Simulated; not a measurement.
**Single-point calculation of CH₂Cl₂OSi**

- system: CH₂Cl₂OSi
- method: RHF-MP2, frozen core/def2-QZVPP

The geometry comes from this level: PBE0-D4/def2-TZVP.

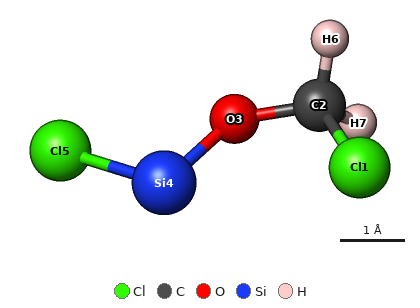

*The input geometry (ball-and-stick view, seen at a tilt; atoms are numbered from 1 in the order of the input).*

Bond lengths as drawn: Cl–Si 2.09 Å, C–Cl 1.80 Å, C–H 1.09 Å, C–O 1.37 Å and O–Si 1.66 Å.

Input
```yaml
crystal:
  periodic: [false, false, false]
  atoms:
    - {symbol: Cl, position_ang: [-0.396667, -1.946301, 0.821731]}
    - {symbol: C, position_ang: [0.649045, -0.510839, 0.534922]}
    - {symbol: O, position_ang: [0.057238, 0.462704, -0.230492]}
    - {symbol: Si, position_ang: [-1.449678, 0.524264, -0.924546]}
    - {symbol: Cl, position_ang: [-1.231925, 2.405270, -1.805664]}
    - {symbol: H, position_ang: [0.891094, -0.116157, 1.521033]}
    - {symbol: H, position_ang: [1.542195, -0.886942, 0.037317]}
basis:
  gaussian: {orbitals: "def2-QZVPP.json"}
correlation: {method: mp2}
```

Launched with:
```bash
dft run in.yaml --threads 2 --pin off --events-out ev --progress --plain --max-ram 4352MiB
```

Output
```
Functional definition: HF
  name "HF"
  cite "Fock, Z. Phys. 61, 126 (1930) doi:10.1007/BF01340294"
  parent pbe
  exchange = exact_x
  correlation = 0
2308 factors; integrals over basis functions are off by at most 6.7e-4 eV
mean field evaluation 1: about -35970.7454 eV, gradient 3.5e1 eV
mean field evaluation 2: about -35970.9190 eV, gradient 3.5e1 eV
mean field evaluation 4: about -35973.5385 eV, gradient 3.7e0 eV
mean field evaluation 8: about -35973.6004 eV, gradient 3.6e-1 eV
mean field evaluation 16: about -35973.6014 eV, gradient 8.8e-7 eV
mean field -35973.60143426 eV, -1322.0054689262 hartree, gradient 8.8e-7 eV, S^2 0.000000; 0 other end points of the search recorded, 0 dependent functions left out; unrestricted orbitals would lower it
17 core orbitals not correlated: weight in the atoms' cores, before any rotation towards them, 1.000 or more for the frozen orbitals, at most 0.000 for the correlated occupied ones
reference -35973.60143426 eV, -1322.0054689262 hartree; 15, 15 occupied and 352, 352 virtual orbitals, 2308 factors
second order -25.98269028 eV of doubles, -0.00000000 eV of singles
Total energy: -35999.58412454 eV, -1322.9603151824 hartree
```

Key numbers

- outcome: converged
- total energy: −35999.5841 eV
- mean-field energy: −35973.6014 eV
- SCF solution under orbital rotations: stable within restricted orbitals
- hardware: 2 threads of Arm Neoverse V1, 23 GiB of memory available, shared host
- wall time: 27 s (CPU time 52 s)
- peak memory: 1.7 GiB
